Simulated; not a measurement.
## InAs (F-43m): modes against uniaxial strain along [110]

Wanted: the shifts of the zone-centre modes of InAs (F-43m) with strain.

Method: DFT PBEsol, scalar-relativistic, plane waves, PAW; PAW set soft_1.

The database entry behind the starting cell differs from later determinations by our own check (about 0.4 % short), so it need not match the best structure at ambient conditions.

**1. The structure**

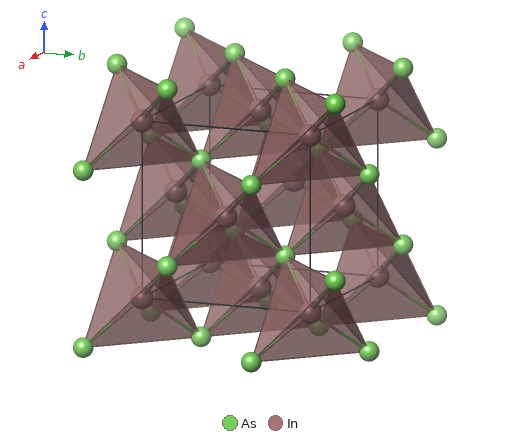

The starting structure, seen slightly off an axis (arsenic green, indium brown). This picture shows the conventional cell, with its axes. Some periodic images of atoms are drawn too.

Structure file:

```cif
data_structure
_symmetry_space_group_name_H-M 'F-43m'
_symmetry_Int_Tables_number 216
_cell_length_a 6.0360
_cell_length_b 6.0360
_cell_length_c 6.0360
_cell_angle_alpha 90.000
_cell_angle_beta 90.000
_cell_angle_gamma 90.000
_cell_volume 219.91
loop_
_atom_site_label
_atom_site_type_symbol
_atom_site_symmetry_multiplicity
_atom_site_Wyckoff_symbol
_atom_site_fract_x
_atom_site_fract_y
_atom_site_fract_z
_atom_site_occupancy
As1 As 4 c 0.25000 0.25000 0.25000 1
In1 In 4 a 0.00000 0.00000 0.00000 1
```

**2. Bringing the structure to rest**

The cell and atoms are relaxed, since residual forces and stress would shift the frequencies.

input.yaml

```yaml
crystal:
  lattice:
    - [0.0, 3.018, 3.018]
    - [3.018, 0.0, 3.018]
    - [3.018, 3.018, 0.0]
  atoms:
    - { symbol: As, position: [0.75, 0.75, 0.75] }
    - { symbol: In, position: [0.0, 0.0, 0.0] }
kpoints:
  mp_grid: { grid: [12, 12, 12] }
hamiltonian:
  xc: pbesol
  pseudopotentials: { kind: paw, paw: { folder: soft_1 }, xc_functional: pbe }
scf:
  occupations: { method: gaussian, width: 0.1 }
output:
  forces: true
  stress: true
  eigenvalues: true
  write_density: true
  write_potential: true
  elf: true
  volumetric_format: npy
relax:
  adjacent_minimum: "off"
  f_tol: 0.005
  max_steps: 80
  cell: { stress_tol: 0.05 }
```

The run is started by

```
> dft run input.yaml --threads 4 --pin off --max-ram 10240MiB --backend cpu --events-out ev --progress --plain --runs-dir out
```

Numbers of over 12 decimals in the logs are rounded to 6 here.

Log:

```text
Engine: dft, aarch64-unknown-linux-gnu
Pseudopotentials: kind: paw
Pseudopotential: As, paw, valence charge 15, recommended cutoff 420 eV (normal), soft_1/As.paw
Pseudopotential: In, paw, valence charge 13, recommended cutoff 420 eV (normal), soft_1/In.paw
Functional definition: PBEsol
  exchange = pbesol_x
  correlation = pbesol_c
Crystal: 2 atoms, lattice volume = 54.978 Å³
Basis set: ecut = 420 eV, 1067 PW (Γ), exchange–correlation on 60×60×60 points (8 copies of the dense FFT grid, shifted against one another)
Bands: 18, of which v1, the nominal top of the filled ones, is band 14 counted from 1 (13 counted from 0)
Symmetry: 24 space group operations
Space group: F-43m (ITA 216), of the structure as read, at distance tolerance 3.8e-5 Å
k-points: 72 of 1728 (time reversal used)
Non-local potential: As, projectors of the file, l = 0: 2, l = 1: 2, l = 2: 3, l = 3: 1
Non-local potential: In, projectors of the file, l = 0: 2, l = 1: 2, l = 2: 2, l = 3: 1
PAW form: soft (Blöchl's): semilocal exchange-correlation on the pseudo side does not see the compensation charge
PAW frozen core: As, regenerated for the run's functional, and the local potential with it (the file was generated under x = pbe(κ = 0.804, μ = 0.219515), c = pbe(β = 0.066725))
PAW frozen core: In, regenerated for the run's functional, and the local potential with it (the file was generated under x = pbe(κ = 0.804, μ = 0.219515), c = pbe(β = 0.066725))
PAW one-centre angular grid: As, 590 points (default); XC on 64 Gauss nodes
PAW one-centre angular grid: In, 590 points (default); XC on 64 Gauss nodes
Initial density: superposition of atomic densities (chi_scale 0.1, normalization cell, long waves kept (reshape's long-wave potential 0.00 eV rms))
Initial wavefunctions: pseudopotential atomic-orbital guess
Functional: x = pbesol(κ = 0.804, μ = 0.123457), c = pbesol(β = 0.046)
SCF iter   1: F=—  HF=-10338.982068 eV  |F-HF|=—  |Δ(HF+E_count)|=         —  Δρ=2.89e-2  dr2=3.68e-1  ethr=3.10e-3  ⟨swp⟩=6.0  Hψ=6471  notcnv=0
preconditioner: auto → none  [insulator: Δε(μ)=0.853 eV  Ē_g=14.704 eV  σ=0.100 eV  W_gap=0.80  n_scr=14 (ndim 8)  ℏωp=21.2 eV  f_vac=0.007  D(μ)=0.03/eV (n_scr^D=0)  ε∞_Penn≈3.1]
SCF iter   2: F=—  HF=-10338.903289 eV  |F-HF|=—  |Δ(HF+E_count)|=   7.88e-2  Δρ=1.32e-2  dr2=6.73e-2  ethr=1.32e-3  ⟨swp⟩=2.0  Hψ=2158  notcnv=0
SCF iter   3: F=—  HF=-10338.892022 eV  |F-HF|=—  |Δ(HF+E_count)|=   1.13e-2  Δρ=2.02e-3  dr2=5.13e-3  ethr=2.41e-4  ⟨swp⟩=3.0  Hψ=2236  notcnv=0
SCF iter   4: F=—  HF=-10338.890143 eV  |F-HF|=—  |Δ(HF+E_count)|=   1.88e-3  Δρ=6.23e-4  dr2=1.03e-4  ethr=1.83e-5  ⟨swp⟩=2.0  Hψ=2305  notcnv=0
SCF iter   5: F=—  HF=-10338.890170 eV  |F-HF|=—  |Δ(HF+E_count)|=   2.70e-5  Δρ=1.90e-4  dr2=7.12e-6  ethr=3.68e-7  ⟨swp⟩=3.0  Hψ=2305  notcnv=0
SCF iter   6: F=—  HF=-10338.890178 eV  |F-HF|=—  |Δ(HF+E_count)|=   7.37e-6  Δρ=1.44e-5  dr2=8.74e-8  ethr=3.57e-10  ⟨swp⟩=8.3  Hψ=9647  notcnv=0
SCF iter   7: F=-10338.890178 eV  HF=-10338.890178 eV  |F-HF|=1.30e-8  |Δ(HF+E_count)|=   7.63e-9  Δρ=4.70e-6  dr2=1.04e-8  ethr=3.12e-10  ⟨swp⟩=6.0  Hψ=7832  notcnv=0
SCF 1 converged in 7 iterations: F = -10338.890178 eV  dr2 = 1.04e-8
  greatest PAW one-centre occupation: 0.999 electrons in one spin orbital (limit 2), on the As atom at site 0 (counted from 0), in its partial waves of l = 2
relax step   1: F+E_penalty+E_count = -10338.89017784 eV  Δ(F+E_penalty+E_count) = +0.000e0 eV  max|allowed force component| = 1.064e-16 eV/Å  Δτ_max = 0.0000 Å  P = +1.506 GPa  Ω = 54.978 Å³  (7 SCF iters, dr2 threshold 1.00e-7 eV, accepted)
Crystal: 2 atoms, lattice volume = 56.868 Å³
Basis set: ecut = 420 eV, 1139 PW (Γ), exchange–correlation on 60×60×60 points (8 copies of the dense FFT grid, shifted against one another)
Initial density: handed on by an earlier stage of this run
Initial wavefunctions: those handed on with the density
iter 1 solved again at ethr=3.62e-6 eV; its pass at ethr=3.10e-3 eV (dr2=1.01e-3 eV) is discarded
SCF iter   1: F=—  HF=-10338.895828 eV  |F-HF|=—  |Δ(HF+E_count)|=         —  Δρ=1.13e-3  dr2=9.90e-4  ethr=3.62e-6  ⟨swp⟩=2.0  Hψ=8453  notcnv=0
preconditioner: auto → none  [insulator: Δε(μ)=0.685 eV  Ē_g=14.525 eV  σ=0.100 eV  W_gap=0.81  n_scr=14 (ndim 8)  ℏωp=20.9 eV  f_vac=0.104  D(μ)=0.03/eV (n_scr^D=0)  ε∞_Penn≈3.1]
SCF iter   2: F=—  HF=-10338.895719 eV  |F-HF|=—  |Δ(HF+E_count)|=   1.09e-4  Δρ=4.99e-4  dr2=1.31e-4  ethr=3.54e-6  ⟨swp⟩=2.0  Hψ=1549  notcnv=0
SCF iter   3: F=—  HF=-10338.895735 eV  |F-HF|=—  |Δ(HF+E_count)|=   1.57e-5  Δρ=1.61e-4  dr2=2.12e-5  ethr=4.67e-7  ⟨swp⟩=2.0  Hψ=2304  notcnv=0
SCF iter   4: F=—  HF=-10338.895735 eV  |F-HF|=—  |Δ(HF+E_count)|=   2.53e-7  Δρ=3.55e-5  dr2=4.43e-7  ethr=7.57e-8  ⟨swp⟩=2.0  Hψ=2305  notcnv=0
SCF iter   5: F=-10338.895735 eV  HF=-10338.895735 eV  |F-HF|=2.71e-8  |Δ(HF+E_count)|=   4.80e-7  Δρ=8.85e-6  dr2=2.52e-8  ethr=7.14e-10  ⟨swp⟩=9.6  Hψ=9369  notcnv=0
SCF 2 converged in 5 iterations: F = -10338.895735 eV  dr2 = 2.52e-8
relax step   2: F+E_penalty+E_count = -10338.89573544 eV  Δ(F+E_penalty+E_count) = -5.558e-3 eV  max|allowed force component| = 1.417e-17 eV/Å  Δτ_max = 0.0000 Å  P = -0.458 GPa  Ω = 56.868 Å³  energy of the carried Pulay correction = -2.512e-4 eV  (5 SCF iters, dr2 threshold 2.00e-7 eV, accepted)
Crystal: 2 atoms, lattice volume = 56.416 Å³
iter 1 solved again at ethr=2.30e-7 eV; its pass at ethr=3.10e-3 eV (dr2=6.43e-5 eV) is discarded
SCF iter   1: F=—  HF=-10338.896484 eV  |F-HF|=—  |Δ(HF+E_count)|=         —  Δρ=2.64e-4  dr2=5.28e-5  ethr=2.30e-7  ⟨swp⟩=2.0  Hψ=7553  notcnv=0
preconditioner: auto → none  [insulator: Δε(μ)=0.712 eV  Ē_g=14.556 eV  σ=0.100 eV  W_gap=0.80  n_scr=14 (ndim 8)  ℏωp=21.0 eV  f_vac=0.091  D(μ)=0.03/eV (n_scr^D=0)  ε∞_Penn≈3.1]
SCF iter   2: F=—  HF=-10338.896476 eV  |F-HF|=—  |Δ(HF+E_count)|=   7.53e-6  Δρ=1.16e-4  dr2=6.94e-6  ethr=1.89e-7  ⟨swp⟩=2.0  Hψ=1542  notcnv=0
SCF iter   3: F=—  HF=-10338.896477 eV  |F-HF|=—  |Δ(HF+E_count)|=   5.29e-7  Δρ=3.71e-5  dr2=1.12e-6  ethr=2.48e-8  ⟨swp⟩=2.0  Hψ=2304  notcnv=0
SCF iter   4: F=-10338.896477 eV  HF=-10338.896477 eV  |F-HF|=2.07e-8  |Δ(HF+E_count)|=   1.04e-7  Δρ=8.29e-6  dr2=2.28e-8  ethr=7.14e-10  ⟨swp⟩=10.1  Hψ=11218  notcnv=0
SCF 3 converged in 4 iterations: F = -10338.896477 eV  dr2 = 2.28e-8
relax step   3: F+E_penalty+E_count = -10338.89647665 eV  Δ(F+E_penalty+E_count) = -7.412e-4 eV  max|allowed force component| = 2.353e-17 eV/Å  Δτ_max = 0.0000 Å  P = -0.022 GPa  Ω = 56.416 Å³  energy of the carried Pulay correction = -1.918e-4 eV  (4 SCF iters, dr2 threshold 2.00e-7 eV, accepted)
Initial wavefunctions: pseudopotential atomic-orbital guess (no wavefunctions were taken with the density)
iter 1 solved again at ethr=6.61e-8 eV; its pass at ethr=3.10e-3 eV (dr2=1.85e-5 eV) is discarded
SCF iter   1: F=—  HF=-10338.896660 eV  |F-HF|=—  |Δ(HF+E_count)|=         —  Δρ=6.03e-5  dr2=1.20e-7  ethr=6.61e-8  ⟨swp⟩=3.0  Hψ=10026  notcnv=0
preconditioner: auto → none  [insulator: Δε(μ)=0.711 eV  Ē_g=14.557 eV  σ=0.100 eV  W_gap=0.80  n_scr=14 (ndim 8)  ℏωp=21.0 eV  f_vac=0.092  D(μ)=0.03/eV (n_scr^D=0)  ε∞_Penn≈3.1]
SCF iter   2: F=—  HF=-10338.896673 eV  |F-HF|=—  |Δ(HF+E_count)|=   1.38e-5  Δρ=3.02e-5  dr2=3.41e-8  ethr=4.30e-10  ⟨swp⟩=2.0  Hψ=2238  notcnv=0
SCF iter   3: F=—  HF=-10338.896678 eV  |F-HF|=—  |Δ(HF+E_count)|=   4.56e-6  Δρ=4.80e-6  dr2=1.40e-9  ethr=1.22e-10  ⟨swp⟩=2.0  Hψ=1585  notcnv=0
SCF iter   4: F=—  HF=-10338.896678 eV  |F-HF|=—  |Δ(HF+E_count)|=   1.09e-7  Δρ=3.70e-7  dr2=4.44e-11  ethr=5.01e-12  ⟨swp⟩=2.0  Hψ=2305  notcnv=0
SCF iter   5: F=-10338.896678 eV  HF=-10338.896678 eV  |F-HF|=3.64e-12  |Δ(HF+E_count)|=  1.78e-10  Δρ=1.56e-7  dr2=1.10e-11  ethr=1.00e-12  ⟨swp⟩=6.0  Hψ=5633  notcnv=0
SCF 4 converged in 5 iterations: F = -10338.896678 eV  dr2 = 1.10e-11
relax step   4: F+E_penalty+E_count = -10338.89667806 eV  Δ(F+E_penalty+E_count) = -2.014e-4 eV  max|allowed force component| = 3.267e-17 eV/Å  Δτ_max = 0.0000 Å  P = -0.021 GPa  Ω = 56.416 Å³  stress off target by 2.06e-2 GPa  SCF on the basis re-selected at this cell (its energy is not comparable with the rows above)  (5 SCF iters)
basis re-selected at this cell: Δ(F+E_penalty+E_count) = -2.014e-4 eV, ΔP = +0.001 GPa vs the last step (what re-selecting the basis moved, of the pressure what is left beyond the Pulay correction that the steps carried, after the strain that the cell walked since its last selection, with what the two solves' SCF thresholds leave and, on support functions, any second-order correction that the steps lacked; it is no m [...]
SCF converged after 5 iterations
Free energy (F): -10338.896678 eV
Harris-Foulkes:  -10338.896678 eV  (|F-HF|=3.64e-12)
Internal energy: -10338.896525 eV  (E = F + TS)
E sigma→0 (E₀):  -10338.896601 eV
Entropy (-TS):   -0.000153 eV (-0.077 meV/atom)
Fermi energy:    7.330912 eV
--- Per-component energies (eV) ---
  E_band       = -326.964443
  E_kinetic    = 316.588757
  E_local      = -3506.445059  (includes V_loc(G=0)·N_el)
  E_nonlocal   = -63.451480
  E_hartree    = 1740.260956
  E_xc         = -211.376974
  E_vxc        = -163.006560  (∫ρ·V_xc dr)
  E_paw        = -6109.537308  (= ΣΔE_a)
  E_vpaw       = -391.172179  (= ΣTr[D̂ρ^β])
  E_aug_tail   = 0.000146  (compensation charges beyond the density's cutoff)
  E_ewald      = -2506.137896
  E_core_change = 1.202334  (= ΣΔE_core)
  E_smearing   = -0.000153  (= −TS)
  E_closure    = -0.000000  (closes the sum)
  Σ components = -10338.896678   (vs F -10338.896678, Δ=0.00e0)
--- Forces (eV/Å), atoms counted from 1 ---
  atom   1  As    -0.00000000     0.00000000     0.00000000
  atom   2  In     0.00000000    -0.00000000     0.00000000
  max |Σ_I F_I| component: 6.42e-17 eV/Å
--- Stress (GPa, compression-positive) ---
       -0.020584       0.000000      -0.000000
        0.000000      -0.020584      -0.000000
        0.000000      -0.000000      -0.020584
  P = ⅓ Tr σ = -0.0206 GPa (-0.206 kbar)
--- Band table (eV; the first three rows and the last of 72) ---
  k-point 0: bands = [... 10 lower, -4.4917, 6.8797, 7.2703, 7.2703, 7.2703, 11.1292, 11.1292, 11.1292]
  k-point 1: bands = [... 10 lower, -4.4212, 5.9264, 7.1811, 7.1811, 7.9810, 11.1431, 11.2616, 11.2616]
  k-point 2: bands = [... 10 lower, -4.2177, 4.7308, 6.9644, 6.9644, 8.3953, 11.4818, 11.5647, 11.5647]
  k-point 71: bands = [... 10 lower, -2.5038, 1.6237, 4.3733, 4.4569, 11.3649, 11.4769, 12.1443, 13.2472]
--- Relaxed structure (3 steps of the walk, 3 accepted, 1 SCFs on fresh bases) ---
  F+E_penalty+E_count = -10338.89667806 eV   max|allowed force component| = 3.267e-17 eV/Å   (the final SCF, on the basis selected at the relaxed cell)
  cell:  # Å, volume = 56.4158 Å³
    - [0, 3.044086, 3.044086]
    - [3.044086, 0, 3.044086]
    - [3.044086, 3.044086, 0]
  atoms:
    - { symbol: As, position: [0.750000, 0.750000, 0.750000] }
    - { symbol: In, position: [0, 0, 0] }
```

The job ended after 8.4 s (4 threads of Arm Neoverse V1, shared host; peak memory 0.43 GiB).

The steps of the relaxation:

```csv
step,energy less that of the first step (eV),largest force component (eV/Å),pressure (GPa),volume (Å³)
1,0.0000,0.0000,1.51,54.98
2,-0.0056,0.0000,-0.46,56.87
3,-0.0063,0.0000,-0.02,56.42
4*,-0.0065,0.0000,-0.02,56.42
```

Relaxation steps marked * repeat the geometry before them on a plane-wave basis chosen anew for their cell, so energy and pressure can jump there.

Forces are held to the 24 operations that the run works with; a distortion that breaks them can't arise in this run.

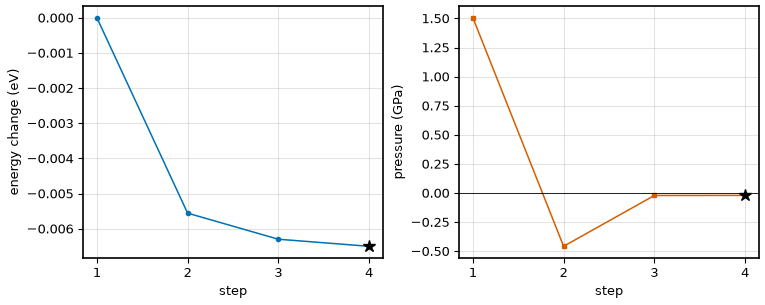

Energy and pressure along the relaxation. Stars mark steps on a basis chosen anew.

```csv
"conventional cell, symmetrised",before,after,change
a (Å),6.036,6.088,+0.9 %
b (Å),6.036,6.088,+0.9 %
c (Å),6.036,6.088,+0.9 %
volume (Å³/atom),27.49,28.21,+2.6 %
```

The relaxed structure:

```xyz
2
Lattice="0.0000 3.0441 3.0441 3.0441 0.0000 3.0441 3.0441 3.0441 0.0000" Properties=species:S:1:pos:R:3 pbc="T T T"
As    4.5661    4.5661    4.5661
In    0.0000    0.0000    0.0000
```

This step gave:

| Property | Result |
| --- | --- |
| pressure | -0.02058 GPa |
| volume per atom | 28.21 Å³ |
| gap on the k-mesh | 0 eV |

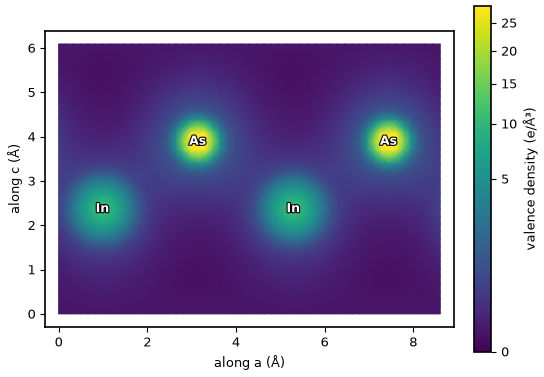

Valence density in the ac plane of a cell with a along [110], b along [-110] and c along [001] of the cube at fractional y = 0.000, with atoms of As and In within 0.2 Å of it. It is the smooth field of the valence electrons, not physical close to the nuclei. The map starts off the cell's origin, so that atoms lie inside it. The colour scale is stretched toward low values.

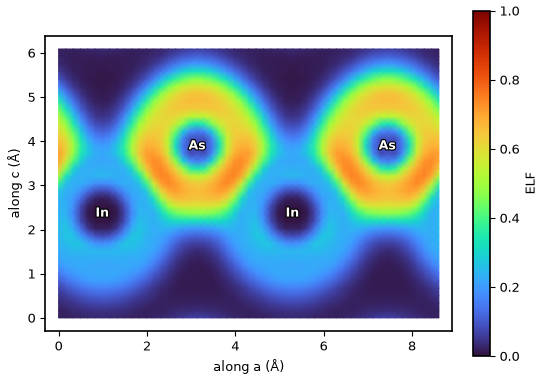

ELF in the ac plane of a cell with a along [110], b along [-110] and c along [001] of the cube at fractional y = 0.000, with atoms of As and In within 0.2 Å of it. It is the smooth field of the valence electrons, not physical close to the nuclei. The map starts off the cell's origin, so that atoms lie inside it.

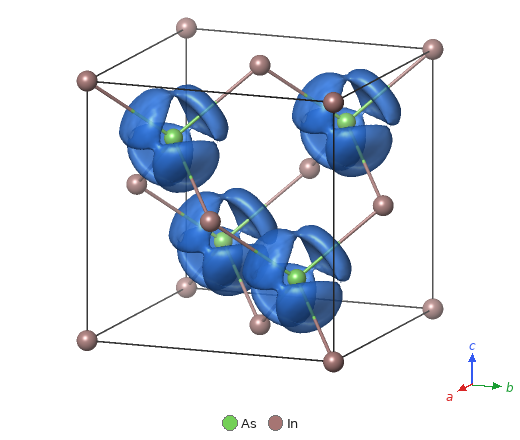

Surface of ELF = 0.66. Bonds to atoms that aren't drawn are left out.

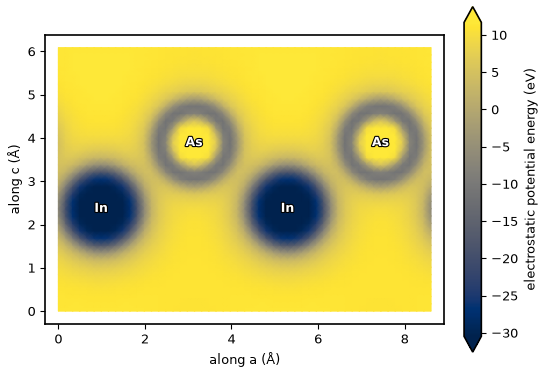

Electrostatic potential energy in the ac plane of a cell with a along [110], b along [-110] and c along [001] of the cube at fractional y = 0.000, with atoms of As and In within 0.2 Å of it. With pseudopotentials it is smooth inside the atoms' cores, unlike the true potential. The map starts off the cell's origin, so that atoms lie inside it.

In this step the volume went from 27.49 to 28.21 Å³/atom.

**3. Tight relaxation**

At this level the gap closes at Γ, and partly filled states there would soften the modes. So, after a tight relaxation on a Γ-centred mesh that is not shown, the volume is relaxed again on 12×12×12 points shifted off Γ, the mesh of all runs that follow.

input.yaml

```yaml
crystal:
  lattice:
    - [0.0, 3.0435680955, 3.0435680955]
    - [3.0435680955, 0.0, 3.0435680955]
    - [3.0435680955, 3.0435680955, 0.0]
  atoms:
    - { symbol: As, position: [0.75, 0.75, 0.75] }
    - { symbol: In, position: [0.0, 0.0, 0.0] }
kpoints:
  mp_grid: { grid: [12, 12, 12], shift: [0.5, 0.5, 0.5] }
hamiltonian:
  xc: pbesol
  pseudopotentials: { kind: paw, paw: { folder: soft_1 }, xc_functional: pbe }
scf:
  occupations: { method: gaussian, width: 0.015 }
output:
  forces: true
  stress: true
  eigenvalues: true
relax:
  adjacent_minimum: "off"
  f_tol: 0.001
  max_steps: 60
  cell: { stress_tol: 0.01, fix: [shape] }
```

Log:

```text
[...]
k-point 181: bands = [... 10 lower, -3.0310, 1.6092, 5.7732, 6.2316, 8.6463, 11.6824, 12.0921, 14.1667]
--- Relaxed structure (2 steps of the walk, 2 accepted, 1 SCFs on fresh bases) ---
[...]
cell:  # Å, volume = 56.3924 Å³
    - [0, 3.043666, 3.043666]
    - [3.043666, 0, 3.043666]
    - [3.043666, 3.043666, 0]
  atoms:
    - { symbol: As, position: [0.749980, 0.749980, 0.749980] }
    - { symbol: In, position: [2.045892522081941e-5, 2.0458925220819416e-5, 2.0458925220819412e-5] }
[key lines of the parts left out:]
SCF converged after 6 iterations
Free energy (F): -10338.896946 eV
Fermi energy:    7.428747 eV
P = ⅓ Tr σ = -0.0015 GPa (-0.015 kbar)
```

It took 15 s on 4 threads; peak memory 0.53 GiB.

Little changed from the start: no atom moved by 0.005 Å and no cell edge by 0.1 %.

Numbers from this step:

```
pressure          : -0.001457 GPa
gap on the k-mesh : 0.3532 eV
volume per atom   : 28.20 Å³
```

The largest force component left is 0.60 meV/Å and the pressure is -0.001 GPa, within the tolerances set. The cell now holds 28.20 Å³/atom.

[end of part 1 of 2]

[Logs are printed without paths, hosts, clocks, repeated set-up lines and the standing remarks that a program may print on its own settings, such as how far it seeks lower states.]

[Hosts, paths, dates, database ids (printed as entryN), source tags and the programs' standing remarks are cut or masked in the printed files.]
